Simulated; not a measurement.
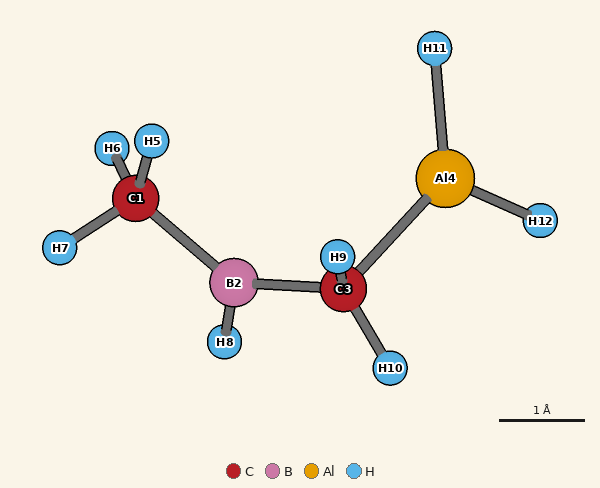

Figure 1. The starting structure (ball-and-stick view, seen at a tilt; atoms are numbered from 1 in the order of the input). Sticks mark near contacts. Bond lengths as drawn: Al–C 1.97 Å, Al–H 1.59 Å, B–C 1.52 to 1.57 Å, B–H 1.21 Å and C–H 1.09 to 1.10 Å.

**Run report: C2H8AlB, molecular dynamics (part 1 of 3)**

- system: C2H8AlB, SMILES CB[CH2][AlH2]
- method: UKS r2SCAN-rvv10/def2-SVP

The geometry comes from this level: PBE0-D4/def2-TZVP. Figures and captions count atoms from 1; the log counts them from 0 in places.

## The input
```yaml
crystal:
  periodic: [false, false, false]
  atoms:
    - {symbol: C, position_ang: [-0.791557, 1.530786, -0.453572]}
    - {symbol: B, position_ang: [-0.188107, 0.612694, 0.662286]}
    - {symbol: C, position_ang: [1.030079, -0.278039, 0.452487]}
    - {symbol: Al, position_ang: [0.308947, -1.986419, -0.220179]}
    - {symbol: H, position_ang: [-0.293979, 1.468270, -1.424438]}
    - {symbol: H, position_ang: [-1.862406, 1.343371, -0.593821]}
    - {symbol: H, position_ang: [-0.735343, 2.573202, -0.113121]}
    - {symbol: H, position_ang: [-0.761249, 0.563737, 1.722423]}
    - {symbol: H, position_ang: [1.699090, 0.033884, -0.358631]}
    - {symbol: H, position_ang: [1.574575, -0.567174, 1.355600]}
    - {symbol: H, position_ang: [-0.046179, -2.131318, -1.759115]}
    - {symbol: H, position_ang: [0.143130, -3.218196, 0.764080]}
basis:
  gaussian: {orbitals: def2-SVP}
magnetization: {spin_polarized: true, initial_magnetization: 0}
hamiltonian: {xc: {name: r2SCAN}, dispersion: rvv10}
md: {timestep: 0.5 fs, n_steps: 30, ensemble: nve, temperature: 1500, initial_velocities: maxwell_boltzmann, seed: 825}
```

Command:
```bash
dft run in.yaml --threads 2 --pin off --events-out ev --progress --plain --max-ram 4352MiB
```

## The program's output
```
Functional definition: r2SCAN+rVV10
  name "r2SCAN+rVV10"
  cite "Furness, Kaplan, Ning, Perdew & Sun, J. Phys. Chem. Lett. 11, 8208 (2020) doi:10.1021/acs.jpclett.0c02405"
  cite "Furness, Kaplan, Ning, Perdew & Sun, J. Phys. Chem. Lett. 11, 9248 (2020) doi:10.1021/acs.jpclett.0c03077"
  cite "Vydrov & Van Voorhis, J. Chem. Phys. 133, 244103 (2010) doi:10.1063/1.3521275"
  cite "Sabatini, Gorni & de Gironcoli, Phys. Rev. B 87, 041108(R) (2013) doi:10.1103/PhysRevB.87.041108"
  cite "Ning et al., Phys. Rev. B 106, 075422 (2022) doi:10.1103/PhysRevB.106.075422"
  parent "r2scan"
  parameter k0 = 0.174
  parameter k1 = 0.065
  parameter a1 = 4.9479
  exchange = r2scan_x(k0 = k0, k1 = k1, a1 = a1)
  correlation = r2scan_c + rvv10(11.95, 0.0093)
1127 factors; their error is unknown
mean field evaluation 1: about -9458.3008 eV, gradient 4.5e1 eV
mean field evaluation 2: about -9439.6387 eV, gradient 6.8e1 eV
mean field evaluation 4: about -9468.9260 eV, gradient 4.2e0 eV
mean field evaluation 8: about -9469.0258 eV, gradient 9.1e-2 eV
mean field evaluation 16: about -9468.9837 eV, gradient 7.2e-5 eV
mean field -9468.98367266 eV, -347.9787316625 hartree, gradient 7.2e-5 eV, S^2 0.000000; 0 other end points of the search recorded, 0 dependent functions left out
the calculation of the forces begins
reference -9468.98368751 eV, -347.9787322082 hartree; 19, 19 occupied and 81, 81 virtual orbitals, 1127 factors
md step     0: t =     0.00 fs  T =  1500.0 K  F+E_penalty+E_count = -9468.98367266 eV  E_kin = 1.938900 eV  conserved = -9467.04477267 eV  (30 SCF iters)
these checks for a lower state are left out or cut short: starts, cluster_reference, orbital_swaps, neighbouring_geometries, increment
1127 factors; their error is unknown
mean field -9468.93193876 eV, -347.9768304768 hartree, gradient 9.0e-6 eV, S^2 0.000000; 0 other end points of the search recorded, 0 dependent functions left out
the calculation of the forces begins
reference -9468.93195358 eV, -347.9768310214 hartree; 19, 19 occupied and 81, 81 virtual orbitals, 1127 factors
md step     1: t =     0.50 fs  T =  1460.6 K  F+E_penalty+E_count = -9468.93193876 eV  E_kin = 1.887976 eV  conserved = -9467.04396315 eV  (32 SCF iters)
[... from here on the SCF iterations and repeated set-up lines of each step are left out, up to the last step ...]
md step     2: t =     1.00 fs  T =  1364.9 K  F+E_penalty+E_count = -9468.80603350 eV  E_kin = 1.764288 eV  conserved = -9467.04174586 eV  (31 SCF iters)
md step     3: t =     1.50 fs  T =  1239.4 K  F+E_penalty+E_count = -9468.64089832 eV  E_kin = 1.602025 eV  conserved = -9467.03887374 eV  (31 SCF iters)
md step     4: t =     2.00 fs  T =  1117.3 K  F+E_penalty+E_count = -9468.48090934 eV  E_kin = 1.444274 eV  conserved = -9467.03663579 eV  (31 SCF iters)
md step     5: t =     2.50 fs  T =  1024.6 K  F+E_penalty+E_count = -9468.36052610 eV  E_kin = 1.324461 eV  conserved = -9467.03606520 eV  (32 SCF iters)
md step     6: t =     3.00 fs  T =   968.5 K  F+E_penalty+E_count = -9468.28906888 eV  E_kin = 1.251945 eV  conserved = -9467.03712431 eV  (33 SCF iters)
md step     7: t =     3.50 fs  T =   937.8 K  F+E_penalty+E_count = -9468.25099388 eV  E_kin = 1.212187 eV  conserved = -9467.03880721 eV  (33 SCF iters)
md step     8: t =     4.00 fs  T =   913.1 K  F+E_penalty+E_count = -9468.22032570 eV  E_kin = 1.180284 eV  conserved = -9467.04004187 eV  (33 SCF iters)
md step     9: t =     4.50 fs  T =   879.1 K  F+E_penalty+E_count = -9468.17672082 eV  E_kin = 1.136346 eV  conserved = -9467.04037450 eV  (32 SCF iters)
md step    10: t =     5.00 fs  T =   830.2 K  F+E_penalty+E_count = -9468.11303932 eV  E_kin = 1.073081 eV  conserved = -9467.03995854 eV  (32 SCF iters)
md step    11: t =     5.50 fs  T =   769.5 K  F+E_penalty+E_count = -9468.03386468 eV  E_kin = 0.994671 eV  conserved = -9467.03919326 eV  (32 SCF iters)
md step    12: t =     6.00 fs  T =   705.1 K  F+E_penalty+E_count = -9467.94985131 eV  E_kin = 0.911410 eV  conserved = -9467.03844090 eV  (33 SCF iters)
md step    13: t =     6.50 fs  T =   645.5 K  F+E_penalty+E_count = -9467.87224802 eV  E_kin = 0.834341 eV  conserved = -9467.03790702 eV  (33 SCF iters)
md step    14: t =     7.00 fs  T =   597.2 K  F+E_penalty+E_count = -9467.80956678 eV  E_kin = 0.771918 eV  conserved = -9467.03764900 eV  (33 SCF iters)
md step    15: t =     7.50 fs  T =   563.9 K  F+E_penalty+E_count = -9467.76649451 eV  E_kin = 0.728875 eV  conserved = -9467.03761974 eV  (33 SCF iters)
md step    16: t =     8.00 fs  T =   546.7 K  F+E_penalty+E_count = -9467.74441135 eV  E_kin = 0.706683 eV  conserved = -9467.03772814 eV  (32 SCF iters)
md step    17: t =     8.50 fs  T =   545.2 K  F+E_penalty+E_count = -9467.74262502 eV  E_kin = 0.704732 eV  conserved = -9467.03789303 eV  (32 SCF iters)
md step    18: t =     9.00 fs  T =   558.1 K  F+E_penalty+E_count = -9467.75949163 eV  E_kin = 0.721405 eV  conserved = -9467.03808670 eV  (32 SCF iters)
md step    19: t =     9.50 fs  T =   583.6 K  F+E_penalty+E_count = -9467.79272208 eV  E_kin = 0.754351 eV  conserved = -9467.03837062 eV  (33 SCF iters)
md step    20: t =    10.00 fs  T =   618.6 K  F+E_penalty+E_count = -9467.83843336 eV  E_kin = 0.799563 eV  conserved = -9467.03887017 eV  (33 SCF iters)
md step    21: t =    10.50 fs  T =   657.4 K  F+E_penalty+E_count = -9467.88937005 eV  E_kin = 0.849705 eV  conserved = -9467.03966472 eV  (33 SCF iters)
md step    22: t =    11.00 fs  T =   691.2 K  F+E_penalty+E_count = -9467.93401469 eV  E_kin = 0.893421 eV  conserved = -9467.04059366 eV  (33 SCF iters)
md step    23: t =    11.50 fs  T =   710.2 K  F+E_penalty+E_count = -9467.95920933 eV  E_kin = 0.918012 eV  conserved = -9467.04119742 eV  (33 SCF iters)
md step    24: t =    12.00 fs  T =   708.6 K  F+E_penalty+E_count = -9467.95686422 eV  E_kin = 0.915875 eV  conserved = -9467.04098903 eV  (32 SCF iters)
md step    25: t =    12.50 fs  T =   689.1 K  F+E_penalty+E_count = -9467.93069433 eV  E_kin = 0.890768 eV  conserved = -9467.03992589 eV  (32 SCF iters)
md step    26: t =    13.00 fs  T =   663.7 K  F+E_penalty+E_count = -9467.89644680 eV  E_kin = 0.857843 eV  conserved = -9467.03860372 eV  (32 SCF iters)
md step    27: t =    13.50 fs  T =   646.2 K  F+E_penalty+E_count = -9467.87313478 eV  E_kin = 0.835266 eV  conserved = -9467.03786837 eV  (33 SCF iters)
md step    28: t =    14.00 fs  T =   644.2 K  F+E_penalty+E_count = -9467.87083101 eV  E_kin = 0.832678 eV  conserved = -9467.03815343 eV  (33 SCF iters)
md step    29: t =    14.50 fs  T =   654.0 K  F+E_penalty+E_count = -9467.88450558 eV  E_kin = 0.845372 eV  conserved = -9467.03913386 eV  (33 SCF iters)
these checks for a lower state are left out or cut short: starts, cluster_reference, orbital_swaps, neighbouring_geometries, increment
1127 factors; their error is unknown
mean field -9467.89859441 eV, -347.9388557724 hartree, gradient 1.2e-5 eV, S^2 0.000000; 0 other end points of the search recorded, 0 dependent functions left out
the calculation of the forces begins
reference -9467.89860900 eV, -347.9388563085 hartree; 19, 19 occupied and 81, 81 virtual orbitals, 1127 factors
1127 factors; their error is unknown
mean field evaluation 256: about -9467.9422 eV, gradient 3.1e-2 eV
mean field -9467.89859441 eV, -347.9388557724 hartree, gradient 1.2e-5 eV, S^2 0.000000; 1 other end points of the search recorded, 0 dependent functions left out
the calculation of the forces begins
reference -9467.89860900 eV, -347.9388563085 hartree; 19, 19 occupied and 81, 81 virtual orbitals, 1127 factors
md step    30: t =    15.00 fs  T =   664.2 K  F+E_penalty+E_count = -9467.89859441 eV  E_kin = 0.858509 eV  conserved = -9467.04008525 eV  (33 SCF iters)
```

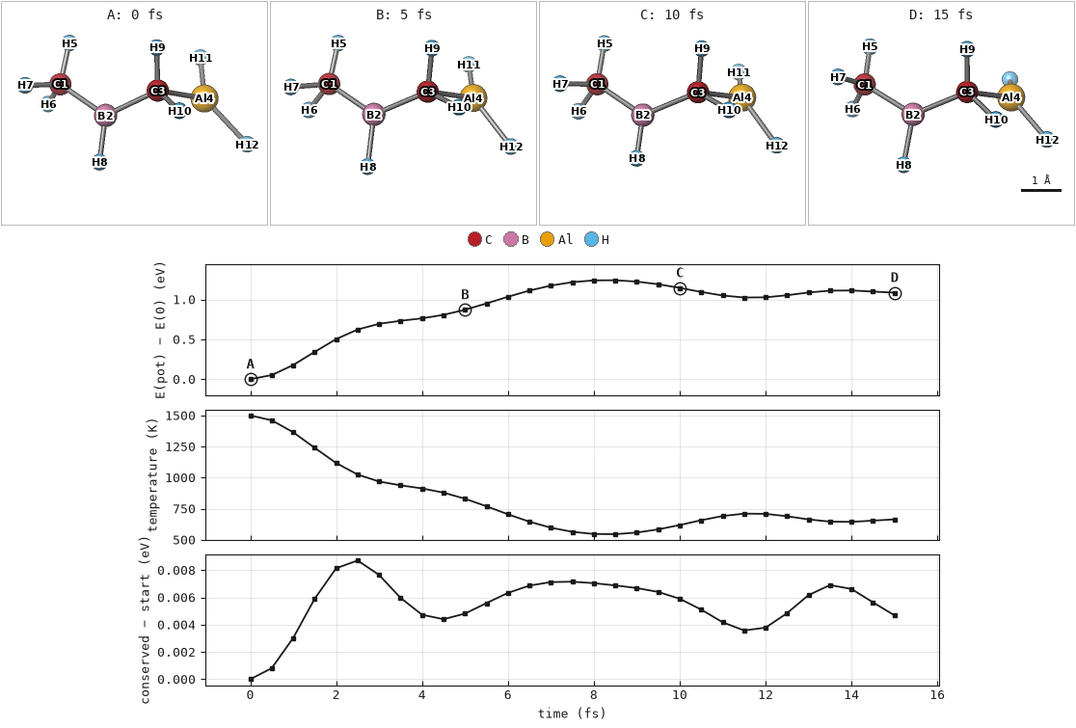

Figure 2. Frames of the molecular dynamics (ball-and-stick, seen at an oblique angle) above the curves, on which the letters mark them. The trajectory kept here has 31 frames over 15 fs. The temperature starts at 1500 K, ranges from 545 to 1500 K and averages 634 K over the second half. The potential energy ends 1.085 eV above its first value. The conserved quantity stays within 0.0087 eV. After an unweighted best fit of the last frame on the first, the root-mean-square displacement is 0.32 Å, and H12 has moved furthest (0.72 Å).

```
Total energy: -9467.89860900 eV, -347.9388563085 hartree
Atom 0 at    -0.823893     1.587104    -0.478466 Å, force     0.766731    -2.392596     0.340321 eV/Å
Atom 1 at    -0.190124     0.592383     0.636826 Å, force    -0.804951    -0.238065     0.410252 eV/Å
Atom 2 at     1.048435    -0.339517     0.537520 Å, force    -1.129433     0.567903     0.651660 eV/Å
Atom 3 at     0.326407    -1.969627    -0.262245 Å, force    -0.284282    -0.240357     1.079642 eV/Å
Atom 4 at    -0.569577     1.503504    -1.524485 Å, force     0.843273    -0.394894    -0.742063 eV/Å
Atom 5 at    -1.893976     1.413067    -0.500369 Å, force    -0.721527     0.770058     0.548755 eV/Å
Atom 6 at    -0.445899     2.536664    -0.182591 Å, force    -0.355898     1.662059     0.554291 eV/Å
Atom 7 at    -0.952382     0.552254     1.692776 Å, force     1.038429    -0.093147    -1.047254 eV/Å
Atom 8 at     1.769573    -0.030250    -0.226164 Å, force     0.650738     0.129335     0.067136 eV/Å
Atom 9 at     1.365898    -0.935760     1.465143 Å, force     0.162319     1.399997    -1.268610 eV/Å
Atom 10 at    -0.497146    -2.403851    -1.542322 Å, force     0.168871     0.063060    -0.127221 eV/Å
Atom 11 at     0.661998    -2.740028     1.093439 Å, force    -0.334270    -1.233353    -0.466910 eV/Å
Dipole moment:     0.205076    -0.101044    -0.349359 e Å
```

## Trajectory as extended XYZ (Å, eV, eV/Å), 31 frames, from step=0 to step=30
```
12
Properties=species:S:1:pos:R:3:forces:R:3 step=0 time_fs=0.0 energy=-9468.98367 temperature=1500.0
C    -0.7916    1.5308   -0.4536    0.0926  -0.1466   0.0851
B    -0.1881    0.6127    0.6623   -0.0178   0.0716  -0.1203
C     1.0301   -0.2780    0.4525   -0.0996  -0.1811  -0.0681
Al    0.3089   -1.9864   -0.2202    0.0070   0.0421   0.0145
H    -0.2940    1.4683   -1.4244    0.1462  -0.0090  -0.2802
H    -1.8624    1.3434   -0.5938   -0.2969  -0.0347  -0.0240
H    -0.7353    2.5732   -0.1131    0.0053   0.2662   0.1009
H    -0.7612    0.5637    1.7224   -0.1483  -0.0076   0.2699
H     1.6991    0.0339   -0.3586    0.1809   0.1107  -0.2549
H     1.5746   -0.5672    1.3556    0.1509  -0.0811   0.2917
H    -0.0462   -2.1313   -1.7591   -0.0134   0.0005  -0.0447
H     0.1431   -3.2182    0.7641   -0.0070  -0.0311   0.0302
12
Properties=species:S:1:pos:R:3:forces:R:3 step=1 time_fs=0.5 energy=-9468.93194 temperature=1460.6
C    -0.7916    1.5327   -0.4556    0.3913  -0.8359   0.2501
B    -0.1898    0.6135    0.6573   -0.1834  -0.0003   0.5447
C     1.0294   -0.2807    0.4566   -0.0186  -0.3215   0.3241
Al    0.3097   -1.9857   -0.2225   -0.0143   0.0893   0.0415
H    -0.3012    1.4662   -1.4175    0.2673  -0.0164  -0.6325
H    -1.8513    1.3731   -0.5712   -0.9246  -0.3011  -0.1910
H    -0.7537    2.5502   -0.1234    0.2229   1.2117   0.4231
H    -0.7752    0.5619    1.7444    0.1311   0.0181  -0.2987
H     1.7080    0.0176   -0.3407    0.3092   0.2408  -0.5275
H     1.5933   -0.5981    1.3516   -0.1486   0.0584   0.0758
H    -0.0650   -2.1378   -1.7570   -0.0045  -0.0159  -0.0247
H     0.1686   -3.1860    0.7964   -0.0277  -0.1273   0.0154
12
Properties=species:S:1:pos:R:3:forces:R:3 step=2 time_fs=1.0 energy=-9468.80603 temperature=1364.9
C    -0.7915    1.5344   -0.4575    0.6808  -1.5706   0.3559
B    -0.1916    0.6142    0.6525   -0.3018  -0.0664   1.1126
C     1.0287   -0.2833    0.4608    0.0928  -0.4557   0.6600
Al    0.3105   -1.9850   -0.2248   -0.0385   0.1166   0.0778
H    -0.3078    1.4641   -1.4121    0.3642  -0.0213  -0.9496
H    -1.8423    1.4021   -0.5490   -1.5030  -0.5417  -0.3336
H    -0.7716    2.5302   -0.1327    0.4254   2.1718   0.7472
H    -0.7889    0.5602    1.7657    0.3612   0.0408  -0.7759
H     1.7177    0.0018   -0.3240    0.4083   0.3531  -0.7535
H     1.6117   -0.6290    1.3477   -0.4492   0.2120  -0.1279
H    -0.0839   -2.1443   -1.7549    0.0062  -0.0313  -0.0004
H     0.1941   -3.1541    0.8287   -0.0465  -0.2073  -0.0125
12
Properties=species:S:1:pos:R:3:forces:R:3 step=3 time_fs=1.5 energy=-9468.64090 temperature=1239.4
C    -0.7913    1.5358   -0.4594    0.8897  -2.2062   0.4138
B    -0.1935    0.6149    0.6480   -0.3714  -0.1279   1.5807
C     1.0281   -0.2861    0.4652    0.2364  -0.5656   0.8958
Al    0.3113   -1.9843   -0.2271   -0.0643   0.1238   0.1259
H    -0.3135    1.4620   -1.4089    0.4219  -0.0204  -1.1969
H    -1.8370    1.4298   -0.5276   -1.9352  -0.7400  -0.4444
H    -0.7884    2.5153   -0.1401    0.6010   2.9835   1.0186
H    -0.8018    0.5585    1.7851    0.5413   0.0602  -1.1584
H     1.7284   -0.0131   -0.3091    0.4570   0.4399  -0.9102
H     1.6290   -0.6593    1.3436   -0.7308   0.3684  -0.2964
H    -0.1028   -2.1508   -1.7529    0.0185  -0.0454   0.0273
H     0.2194   -3.1227    0.8611   -0.0642  -0.2704  -0.0557
12
Properties=species:S:1:pos:R:3:forces:R:3 step=4 time_fs=2.0 energy=-9468.48091 temperature=1117.3
C    -0.7909    1.5368   -0.4612    0.9464  -2.5714   0.4528
B    -0.1954    0.6157    0.6438   -0.3952  -0.1873   1.9563
C     1.0274   -0.2890    0.4697    0.4136  -0.6380   1.0061
Al    0.3121   -1.9835   -0.2294   -0.0906   0.1124   0.1869
H    -0.3182    1.4598   -1.4087    0.4291  -0.0104  -1.3445
H    -1.8363    1.4557   -0.5073   -2.1371  -0.8878  -0.5239
H    -0.8038    2.5076   -0.1452    0.7465   3.4667   1.1776
H    -0.8133    0.5570    1.8018    0.6759   0.0766  -1.4527
H     1.7402   -0.0270   -0.2964    0.4398   0.4971  -0.9839
H     1.6445   -0.6887    1.3388   -0.9786   0.5180  -0.4167
H    -0.1216   -2.1575   -1.7508    0.0321  -0.0582   0.0573
H     0.2445   -3.0920    0.8933   -0.0818  -0.3177  -0.1154
12
Properties=species:S:1:pos:R:3:forces:R:3 step=5 time_fs=2.5 energy=-9468.36053 temperature=1024.6
C    -0.7903    1.5373   -0.4629    0.8070  -2.5406   0.5009
B    -0.1974    0.6163    0.6400   -0.3785  -0.2476   2.2506
C     1.0269   -0.2920    0.4744    0.6201  -0.6662   0.9855
Al    0.3128   -1.9828   -0.2317   -0.1157   0.0851   0.2607
H    -0.3218    1.4575   -1.4116    0.3808   0.0102  -1.3740
H    -1.8407    1.4795   -0.4883   -2.0679  -0.9874  -0.5801
H    -0.8174    2.5082   -0.1474    0.8683   3.4987   1.1847
H    -0.8232    0.5557    1.8149    0.7709   0.0904  -1.6688
H     1.7530   -0.0396   -0.2860    0.3518   0.5254  -0.9735
H     1.6577   -0.7169    1.3329   -1.1829   0.6529  -0.4836
H    -0.1404   -2.1643   -1.7485    0.0467  -0.0695   0.0886
H     0.2695   -3.0620    0.9252   -0.1003  -0.3513  -0.1911
12
Properties=species:S:1:pos:R:3:forces:R:3 step=6 time_fs=3.0 energy=-9468.28907 temperature=968.5
C    -0.7895    1.5372   -0.4646    0.4781  -2.1004   0.5642
B    -0.1995    0.6169    0.6367   -0.3273  -0.3107   2.4740
C     1.0265   -0.2952    0.4793    0.8439  -0.6491   0.8455
Al    0.3136   -1.9820   -0.2340   -0.1387   0.0456   0.3459
H    -0.3246    1.4553   -1.4178    0.2803   0.0415  -1.2818
H    -1.8501    1.5010   -0.4706   -1.7466  -1.0488  -0.6242
H    -0.8289    2.5171   -0.1468    0.9750   3.0775   1.0409
H    -0.8313    0.5546    1.8241    0.8323   0.1017  -1.8170
H     1.7666   -0.0510   -0.2780    0.1995   0.5290  -0.8896
H     1.6681   -0.7436    1.3259   -1.3379   0.7671  -0.4970
H    -0.1590   -2.1713   -1.7461    0.0620  -0.0793   0.1201
H     0.2942   -3.0328    0.9566   -0.1205  -0.3742  -0.2810
12
Properties=species:S:1:pos:R:3:forces:R:3 step=7 time_fs=3.5 energy=-9468.25099 temperature=937.8
C    -0.7887    1.5367   -0.4661    0.0163  -1.3547   0.6242
B    -0.2017    0.6175    0.6340   -0.2471  -0.3770   2.6340
C     1.0263   -0.2984    0.4844    1.0652  -0.5885   0.6079
Al    0.3143   -1.9812   -0.2362   -0.1587  -0.0020   0.4399
H    -0.3267    1.4532   -1.4271    0.1382   0.0813  -1.0801
H    -1.8637    1.5199   -0.4544   -1.2424  -1.0834  -0.6650
H    -0.8381    2.5334   -0.1437    1.0695   2.3204   0.7868
H    -0.8373    0.5537    1.8289    0.8649   0.1106  -1.9055
H     1.7808   -0.0612   -0.2720   -0.0002   0.5145  -0.7516
H     1.6753   -0.7684    1.3177   -1.4405   0.8562  -0.4594
H    -0.1775   -2.1785   -1.7433    0.0776  -0.0876   0.1508
H     0.3187   -3.0046    0.9874   -0.1429  -0.3898  -0.3821
12
Properties=species:S:1:pos:R:3:forces:R:3 step=8 time_fs=4.0 energy=-9468.22033 temperature=913.1
C    -0.7879    1.5360   -0.4674   -0.4972  -0.4668   0.6529
B    -0.2039    0.6180    0.6318   -0.1426  -0.4457   2.7340
C     1.0262   -0.3018    0.4896    1.2600  -0.4876   0.2982
Al    0.3150   -1.9805   -0.2384   -0.1752  -0.0539   0.5397
H    -0.3284    1.4513   -1.4390   -0.0296   0.1260  -0.7943
H    -1.8802    1.5362   -0.4398   -0.6463  -1.0999  -0.7061
H    -0.8448    2.5553   -0.1387    1.1473   1.4019   0.4812
H    -0.8413    0.5531    1.8292    0.8716   0.1171  -1.9394
H     1.7949   -0.0701   -0.2679   -0.2251   0.4889  -0.5822
H     1.6790   -0.7911    1.3084   -1.4889   0.9158  -0.3735
H    -0.1958   -2.1859   -1.7402    0.0934  -0.0945   0.1797
H     0.3428   -2.9772    1.0173   -0.1676  -0.4013  -0.4904
```

Time and hardware: the run behind this (12 atoms in its input) took 2.7 min (wall time) on 2 threads of AMD EPYC 7B13. The host was shared with other jobs. The program was a development build.
